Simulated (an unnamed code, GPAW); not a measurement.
## Accuracy in the optics of TePdS (model structure)

How far do the settings move the optical read-outs of TePdS (model structure)? The structure is a model built here, which may or may not match a known phase. The cell is first relaxed with the unnamed code.

Method: DFT, RPBE, plane-wave PAW (GPAW data sets), scalar-relativistic, RPA, optical limit, in GPAW 26.7.0.

## (1) Set-up

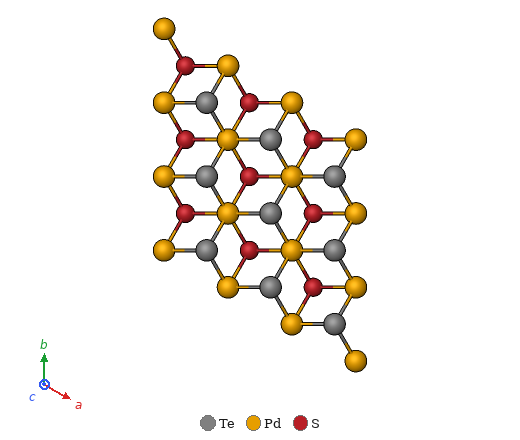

The starting structure, seen from above (tellurium grey, palladium orange, sulfur red). 3×3×1 cells are drawn. Some periodic images of atoms are drawn too.

The cell holds 3 atoms: 1 Te, 1 Pd and 1 S. Its edges and angles: a = 3.794 Å, b = 3.794 Å, c = 28.949 Å, α = 90.0°, β = 90.0°, γ = 120.0°. All Se replaced by S in a single layer of TePdSe. Vacuum lies along c. The height across the vacuum is the one that the program set for its solve, not the one typed.

## (2) Relaxation

The structure was built or cut out here, so it is relaxed before any spectrum is computed.

This step: DFT, RPBE, plane-wave PAW, default files, scalar-relativistic, relaxation (unnamed code).

input.yaml reads:

```yaml
crystal:
  lattice:
    - [3.7938896042, 0.0, 0.0]
    - [-1.8969448021, 3.2856047764, 0.0]
    - [0.0, 0.0, 18.66527267]
  atoms:
    - { symbol: Te, position: [0.6666666667, 0.3333333333, 0.56896872] }
    - { symbol: Pd, position: [0.0, 0.0, 0.49652134] }
    - { symbol: S, position: [0.3333333333, 0.6666666667, 0.43103128] }
  periodic: [true, true, false]
kpoints:
  mp_grid: { grid: [7, 7, 1] }
scf:
  occupations: { method: fermi_dirac, width: 0.05 }
hamiltonian:
  xc: rpbe
output:
  forces: true
  stress: true
relax:
  f_tol: 0.02
  max_steps: 50
  cell: {}
```

Started as:

```console
$ dft run input.yaml --threads 1 --pin off --max-ram 4096MiB --backend cpu --events-out ev --progress --plain --runs-dir out
```

Numbers of over 12 decimals in the logs are rounded to 6 here.

Log:

```text
[...]
F+E_penalty+E_count = -14875.44093706 eV   max|allowed force component| = 3.117e-3 eV/Å   (the final SCF, on the basis selected at the relaxed cell)
  cell:  # Å, volume = 369.4550 Å³
    - [3.838810, 0.0, 0]
    - [-1.919405, 3.324507, 0]
    - [0, 0, 28.949280]
  atoms:
    - { symbol: Te, position: [0.666667, 0.333333, 0.368430] }
    - { symbol: Pd, position: [-1.8436289576494773e-18, -5.267511307569934e-19, 0.318521] }
    - { symbol: S, position: [0.333333, 0.666667, 0.277943] }
[key lines of the parts left out:]
SCF converged after 9 iterations
Free energy (F): -14875.440937 eV
Fermi energy:    -5.128917 eV
P = ½ c Tr σ = 0.0357 N/m
```

Wall time 35 s (1 thread of Arm Neoverse V2, shared host); peak memory 0.49 GiB.

With the open boundary the program solves in a cell lengthened to 28.9 Å along the normal; volumes below are of that cell.

Relaxation path:

| step | energy less that of the first step (eV) | largest force component (eV/Å) | volume (Å³) |
| --- | --- | --- | --- |
| 1 | 0.0000 | 1.0530 | 360.86 |
| 2 | -0.0286 | 0.6934 | 368.65 |
| 3 | -0.0667 | 0.1739 | 369.35 |
| 4 | -0.0679 | 0.0164 | 369.00 |
| 5 | -0.0680 | 0.0032 | 369.46 |
| 6* | -0.0683 | 0.0031 | 369.46 |

Relaxation steps marked * repeat the geometry before them on a plane-wave basis chosen anew for their cell, so energy and pressure can jump there.

The run keeps the 6 symmetry operations that it works with, so distortions that break them were not tested.

| cell as run | before | after | change |
| --- | --- | --- | --- |
| a (Å) | 3.794 | 3.839 | +1.2 % |
| b (Å) | 3.794 | 3.839 | +1.2 % |

The atoms that moved most (Å, along periodic axes as changes of fractional coordinates times the final cell, across vacuum about the mean position):

| atom | dx | dy | dz | length |
| --- | --- | --- | --- | --- |
| Pd2 | 0.000 | 0.000 | -0.047 | 0.047 |
| Te1 | 0.000 | 0.000 | 0.046 | 0.046 |

The relaxed structure:

```cif
data_structure
_symmetry_space_group_name_H-M 'P 1'
_symmetry_Int_Tables_number 1
_cell_length_a 3.8388
_cell_length_b 3.8388
_cell_length_c 28.9493
_cell_angle_alpha 90.000
_cell_angle_beta 90.000
_cell_angle_gamma 120.000
_cell_volume 369.45
loop_
_atom_site_label
_atom_site_type_symbol
_atom_site_fract_x
_atom_site_fract_y
_atom_site_fract_z
_atom_site_occupancy
Te1 Te 0.66667 0.33333 0.36843 1
Pd2 Pd 0.00000 0.00000 0.31852 1
S3 S 0.33333 0.66667 0.27794 1
```

The relaxation ends with a largest force component of 0.0031 eV/Å.

## (3) Ground state

First the ground state: is it a metal or has it a gap?

This step: DFT, RPBE, plane-wave PAW (GPAW data sets), scalar-relativistic, ground state (GPAW 26.7.0).

The cell differs from the one that the last finished run ended in (c 28.949 → 18.665 Å).

gs.py reads:

```python
from ase import Atoms
from ase.dft.bandgap import bandgap
from gpaw import GPAW, PW, FermiDirac

atoms = Atoms(['Te', 'Pd', 'S'],
              cell=[[3.838809520102, -0.000000000029, 0.000000000000],
                    [-1.919404760026, 3.324506564712, 0.000000000000],
                    [0.000000000000, 0.000000000000, 18.665272670000]],
              scaled_positions=[[0.666666666667, 0.333333333333, 0.570171328800],
                                [1.000000000000, 1.000000000000, 0.492763063400],
                                [0.333333333333, 0.666666666667, 0.429828671200]],
              pbc=[True, True, False])
atoms.calc = GPAW(mode=PW(400), xc='RPBE', kpts={'size': (7, 7, 1), 'gamma': True},
                  occupations=FermiDirac(0.05), maxiter=150, txt='gs.txt')
print('energy (eV)', atoms.get_potential_energy())
print('Fermi level (eV)', atoms.calc.get_fermi_level())
print('valence electrons', atoms.calc.get_number_of_electrons())
print('gap (eV)', bandgap(atoms.calc, output=None)[0])
print('direct gap (eV)', bandgap(atoms.calc, direct=True, output=None)[0])
atoms.calc.write('gs.gpw')
```

Started as:

```console
$ OMP_NUM_THREADS=1 python gs.py
```

Log:

```text
__  _  _
 | _ |_)|_||  |
 |__||  | ||/\| - 26.7.0

Versions:
  Python: 3.12.14
  ASE:    3.29.0
  Numpy:  2.5.5
  Scipy:  1.18.1
  Libxc:  7.0.0

Input parameters:
  mode=PW(ecut=400.0),
  kpts=MonkhorstPack(size=(7, 7, 1), gamma=True),
  maxiter=150,
  occupations=Occupations(name='fermi-dirac', width=0.05, fixmagmom=False),
  xc=XC(name='RPBE')

Diagonalizing LCAO Hamiltonian
Converting LCAO to pw mode

[...]
|         18 |         3.266 |     0.000 |
|         19 |         3.708 |     0.000 |

Gap: 0.561 eV
Transition (v -> c):
  (s=0, k=0, n=13, [0.00, 0.00, 0.00]) -> (s=0, k=6, n=14, [0.43, 0.29, 0.00])
Direct/indirect transitions are different
Direct gap: 1.001 eV
Transition at: (s=0, k=2, n=13, [0.29, -0.14, 0.00])
vacuum-level: 3.322  # V

--- standard output ---
energy (eV) -10.359399
Fermi level (eV) -1.792389
valence electrons 28.0
gap (eV) 0.561318
direct gap (eV) 1.001183
[key lines of the parts left out:]
Converged in 18 steps
Free energy:     -10.359699
dipole moment: (-4.255336, -10.775906, 0.143852)  # |e|*Ang
```

Read-outs, printed or worked out from the files:

| Item | Value |
| --- | --- |
| energy | -10.36 eV |
| Fermi energy | -1.792 eV |
| gap on the k-mesh | 0.5613 eV |
| direct gap on the mesh | 1.001 eV |
| electrons | 28 |

There is a gap, 0.56 eV on this mesh (points off the mesh can give less), so no carriers' term is needed.

## (4) Bands for the response

At the fixed density, many empty bands are solved on the mesh of the response, since the spectrum sums over them.

This step: DFT, RPBE, plane-wave PAW (GPAW data sets), scalar-relativistic, bands at fixed density (GPAW 26.7.0).

nscf.py reads:

```python
from ase.dft.bandgap import bandgap
from gpaw import GPAW, FermiDirac

calc = GPAW('gs.gpw').fixed_density(kpts={'size': (24, 24, 1), 'gamma': True}, nbands=59, convergence={'bands': 53},
                                    occupations=FermiDirac(0.001), txt='nscf.txt')
print('gap (eV)', bandgap(calc, output=None)[0])
print('direct gap (eV)', bandgap(calc, direct=True, output=None)[0])
print('top band over the Fermi level (eV)', min(calc.get_eigenvalues(kpt=k)[52] for k in range(len(calc.get_ibz_k_points()))) - calc.get_fermi_level())
calc.write('full.gpw', mode='all')
```

Started as:

```console
$ OMP_NUM_THREADS=1 python nscf.py
```

Log:

```text
Diagonalizing LCAO Hamiltonian
Converting LCAO to pw mode
convergence criteria:
- Maximum integral of absolute [eigenst]ate change: 4e-08 eV^2 / valence electron
maximum number of iterations: 150

SCF iterations
|iter     |      energy | eigst |  dens |
|iter:   1||             | +3.43 |       |
|iter:   2||             | +2.12 |       |
|iter:   3||             | +1.24 |       |
[...]
|iter:  21||             | -7.20 |       |
|iter:  22||             | -7.32 |       |
|iter:  23||             | -7.43c|       |
SCF steps: 23
  __  _  _
 | _ |_)|_||  |
 |__||  | ||/\| - 26.7.0

Versions:
  Python: 3.12.14
  ASE:    3.29.0
  Numpy:  2.5.5
  Scipy:  1.18.1
  Libxc:  7.0.0

Input parameters:
  mode=PW(ecut=400.0),
  convergence={'bands': 53},
  gpts=array([18, 18, 90]),
  kpts=MonkhorstPack(size=(24, 24, 1), gamma=True),
  maxiter=150,
  nbands=59,
  occupations=Occupations(name='fermi-dirac', width=0.001, fixmagmom=False),
  parallel={},
  xc=XC(name='RPBE')

--- standard output ---
gap (eV) 0.508478
direct gap (eV) 0.776313
top band over the Fermi level (eV) 17.678161
```

This step gave:

| Quantity | Value |
| --- | --- |
| gap on the k-mesh | 0.5085 eV |
| direct gap on the mesh | 0.7763 eV |

## (5) Dielectric function, RPA

Local fields let the induced charge screen the field inside the cell, which as a rule lowers ε, most along directions where the density is uneven.

This step: DFT, RPBE, plane-wave PAW (GPAW data sets), scalar-relativistic, RPA, optical limit (GPAW 26.7.0).

df.py reads:

```python
from gpaw.response.df import DielectricFunction

df = DielectricFunction('full.gpw', frequencies={'type': 'nonlinear', 'domega0': 0.03, 'omega2': 8},
                        ecut=80,
                        eta=0.05,
                        nbands=53,
                        truncation='2D',
                        txt='df.txt')
for direction in ['x', 'z']:
    df.get_polarizability(xc='RPA', direction=direction, filename=f'df_{direction}.csv')
```

Started as:

```console
$ OMP_NUM_THREADS=1 python df.py
```

Log:

```text
Using integrator: PointIntegrator
NonLinearFrequencyDescriptor(from 0.000 to 70.275 eV, 506 points)
Nonperiodic BCs:  [False False  True]
Using integrator: PointIntegrator
NonLinearFrequencyDescriptor(from 0.000 to 70.275 eV, 506 points)
Nonperiodic BCs:  [False False  True]

Calculating chi0 body with:
    Ground state adapter containing:
    Number of spins: 1
    Number of kpoints: 576
    Number of irreducible kpoints: 61
    Number of completely occupied states: 14
    Number of partially occupied states: 14

    Linear response parametrization:
    q_c: [0.0, 0.0, 0.0]
[...]
Calculating chi0 optical extensions with:
    Ground state adapter containing:
    Number of spins: 1
    Number of kpoints: 576
    Number of irreducible kpoints: 61
    Number of completely occupied states: 14
    Number of partially occupied states: 14

    Linear response parametrization:
    Number of frequency points: 506
    Planewave cutoff: 80.0
    Number of bands: 53
    Number of planewaves: 381
    Broadening (eta): 0.05
Integrating chi0 head and wings.

Symmetries of q_c:
    Direct symmetries (Uq -> q): 6
    Indirect symmetries (TUq -> q): 6
In total 12 allowed symmetries.

61 groups of equivalent kpoints. 89.409722% reduction.

Integral kind: spectral function wings
```

This step gave:

| Item | Value |
| --- | --- |
| static polarisability along x | 12.52 Å |

The absorbance of the free sheet, E ∥ x has structure finer than the step of the table below, so its rows give means over 1 eV, whole bins alone (the curve runs from 0 to 15.0 eV). Peaks (eV: height): 1.2: 11.1, 2.6: 11.5, 4.1: 6.24, 6.4: 10.6, 7.2: 11.2, 9.5: 7.83, 10.7: 9.13.

Sum at mesh points, not converged in k; values under the direct gap are tails of Lorentzian lines. The absorbance of the free sheet, E ∥ x by photon energy; means over each step:

| photon energy (eV) | absorbance of the free sheet, E ∥ x (%) |
| --- | --- |
| 1 | 7.16 |
| 2 | 9.26 |
| 3 | 8.53 |
| 4 | 5.10 |
| 5 | 4.43 |
| 6 | 6.56 |
| 7 | 8.88 |
| 8 | 6.67 |
| 9 | 6.05 |
| 10 | 6.38 |
| 11 | 7.80 |
| 12 | 6.30 |
| 13 | 5.55 |
| 14 | 4.94 |

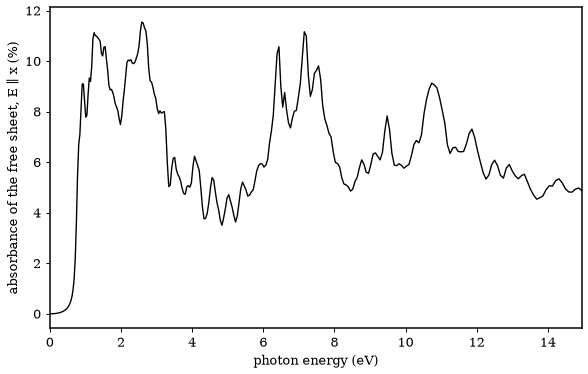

Absorbance of the free sheet, E ∥ x against photon energy.

## (6) Tetrahedron sum

Tetrahedron integration interpolates energies linearly between mesh points.

Edit df.py of step 5 so:

```diff
@@ -7,4 +7,5 @@
                         truncation='2D',
+                        integrationmode='tetrahedron integration',
                         txt='df.txt')
-for direction in ['x', 'z']:
+for direction in ['x']:
     df.get_polarizability(xc='RPA', direction=direction, filename=f'df_{direction}.csv')
```

Started as:

```console
$ OMP_NUM_THREADS=1 python df.py
```

Log:

```text
Using integrator: TetrahedronIntegrator
NonLinearFrequencyDescriptor(from 0.000 to 70.275 eV, 506 points)
Nonperiodic BCs:  [False False  True]
Using integrator: TetrahedronIntegrator
NonLinearFrequencyDescriptor(from 0.000 to 70.275 eV, 506 points)
Nonperiodic BCs:  [False False  True]

Calculating chi0 body with:
    Ground state adapter containing:
    Number of spins: 1
    Number of kpoints: 576
    Number of irreducible kpoints: 61
    Number of completely occupied states: 14
    Number of partially occupied states: 14

    Linear response parametrization:
[...]
61 groups of equivalent kpoints. 89.409722% reduction.

Calculating chi0 optical extensions with:
    Ground state adapter containing:
    Number of spins: 1
    Number of kpoints: 576
    Number of irreducible kpoints: 61
    Number of completely occupied states: 14
    Number of partially occupied states: 14

    Linear response parametrization:
    Number of frequency points: 506
    Planewave cutoff: 80.0
    Number of bands: 53
    Number of planewaves: 381
    Broadening (eta): 0.05
Integrating chi0 head and wings.

Symmetries of q_c:
    Direct symmetries (Uq -> q): 6
    Indirect symmetries (TUq -> q): 6
In total 12 allowed symmetries.

61 groups of equivalent kpoints. 89.409722% reduction.
```

Numbers from this step:

| Property | Result |
| --- | --- |
| static polarisability along x | 12.29 Å |

The tetrahedron sum gives smoother curves; where it departs from the point sum, at least one of the two isn't converged on this mesh.

The absorbance of the free sheet has structure finer than the step of the table below, so its rows give means over 1 eV, whole bins alone (the curve runs from 0 to 15.0 eV). Peaks (eV: height): base run 1.2: 11.1, 2.6: 11.5, 4.1: 6.24, 6.4: 10.6, 7.2: 11.2, 9.5: 7.83, 10.7: 9.13; tetrahedron sum 1.5: 11.3, 2.7: 11.5, 4.6: 5.77, 6.4: 10.0, 7.1: 10.4, 9.5: 7.18, 10.8: 8.96.

The runs together. Table of absorbance of the free sheet by photon energy; means over each step:

| photon energy (eV) | base run (%) | tetrahedron sum (%) |
| --- | --- | --- |
| 1 | 7.16 | 7.10 |
| 2 | 9.26 | 9.38 |
| 3 | 8.53 | 8.63 |
| 4 | 5.10 | 5.00 |
| 5 | 4.43 | 4.49 |
| 6 | 6.56 | 6.44 |
| 7 | 8.88 | 8.81 |
| 8 | 6.67 | 6.71 |
| 9 | 6.05 | 6.04 |
| 10 | 6.38 | 6.39 |
| 11 | 7.80 | 7.70 |
| 12 | 6.30 | 6.32 |
| 13 | 5.55 | 5.55 |
| 14 | 4.94 | 4.89 |

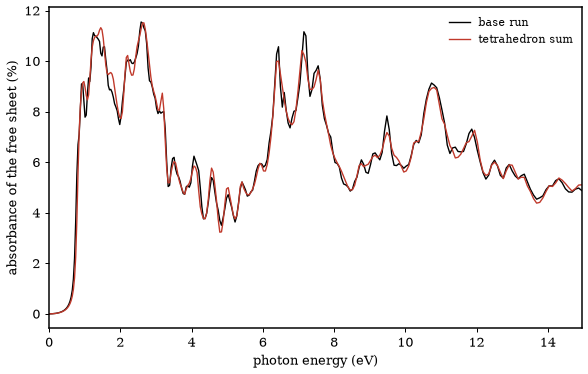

Absorbance of the free sheet, plotted against photon energy.

The static polarisability goes from 12.5 to 12.3 Å.

## (7) Scissors of 0.5 eV

The gap is opened by hand; the transitions move up and the static response falls.

Edit df.py of step 6 so:

```diff
@@ -7,3 +7,3 @@
                         truncation='2D',
-                        integrationmode='tetrahedron integration',
+                        eshift=0.5,
                         txt='df.txt')
```

Started as:

```console
$ OMP_NUM_THREADS=1 python df.py
```

Log:

```text
Using integrator: PointIntegrator
NonLinearFrequencyDescriptor(from 0.000 to 70.275 eV, 506 points)
Nonperiodic BCs:  [False False  True]
Using integrator: PointIntegrator
NonLinearFrequencyDescriptor(from 0.000 to 70.275 eV, 506 points)
Nonperiodic BCs:  [False False  True]

Calculating chi0 body with:
    Ground state adapter containing:
    Number of spins: 1
    Number of kpoints: 576
    Number of irreducible kpoints: 61
    Number of completely occupied states: 14
    Number of partially occupied states: 14

    Linear response parametrization:
    q_c: [0.0, 0.0, 0.0]
[...]
Calculating chi0 optical extensions with:
    Ground state adapter containing:
    Number of spins: 1
    Number of kpoints: 576
    Number of irreducible kpoints: 61
    Number of completely occupied states: 14
    Number of partially occupied states: 14

    Linear response parametrization:
    Number of frequency points: 506
    Planewave cutoff: 80.0
    Number of bands: 53
    Number of planewaves: 381
    Broadening (eta): 0.05
Integrating chi0 head and wings.

Symmetries of q_c:
    Direct symmetries (Uq -> q): 6
    Indirect symmetries (TUq -> q): 6
In total 12 allowed symmetries.

61 groups of equivalent kpoints. 89.409722% reduction.

Integral kind: spectral function wings
```

This step gave:

- static polarisability along x: 9.463 Å

The absorbance of the free sheet has structure finer than the step of the table below, so its rows give means over 1 eV, whole bins alone (the curve runs from 0 to 15.0 eV). Peaks (eV: height): base run 1.2: 11.1, 2.6: 11.5, 4.1: 6.24, 6.4: 10.6, 7.2: 11.2, 9.5: 7.83, 10.7: 9.13; scissors of 0.5 eV 1.4: 13.4, 1.7: 15.1, 3.1: 13.8, 6.9: 11.5, 7.7: 11.8, 10.0: 8.01, 11.3: 9.56.

The runs together. Absorbance of the free sheet against photon energy; means over each step:

| photon energy (eV) | base run (%) | scissors of 0.5 eV (%) |
| --- | --- | --- |
| 1 | 7.16 | 3.40 |
| 2 | 9.26 | 12.5 |
| 3 | 8.53 | 11.8 |
| 4 | 5.10 | 7.04 |
| 5 | 4.43 | 5.26 |
| 6 | 6.56 | 5.35 |
| 7 | 8.88 | 8.55 |
| 8 | 6.67 | 9.39 |
| 9 | 6.05 | 5.83 |
| 10 | 6.38 | 6.69 |
| 11 | 7.80 | 7.99 |
| 12 | 6.30 | 7.15 |
| 13 | 5.55 | 5.99 |
| 14 | 4.94 | 5.26 |

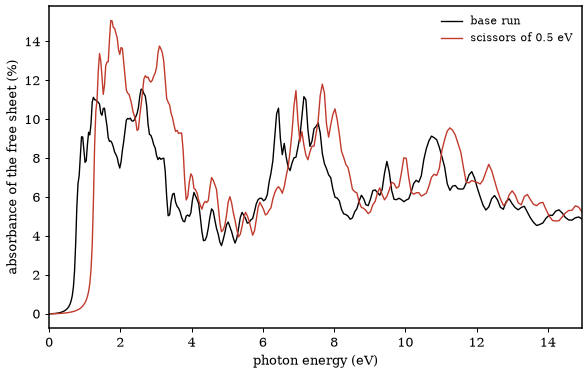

Absorbance of the free sheet against photon energy.

The static polarisability goes from 12.5 to 9.46 Å.

[end of part 1 of 2]

[Machine, clock and banner lines and Python warnings are left out of the logs.]

[Logs are printed without paths, hosts, clocks, repeated set-up lines and the standing remarks that a program may print on its own settings, such as how far it seeks lower states.]

[Hosts, paths, dates, database ids (printed as entryN), source tags and the programs' standing remarks are cut or masked in the printed files.]
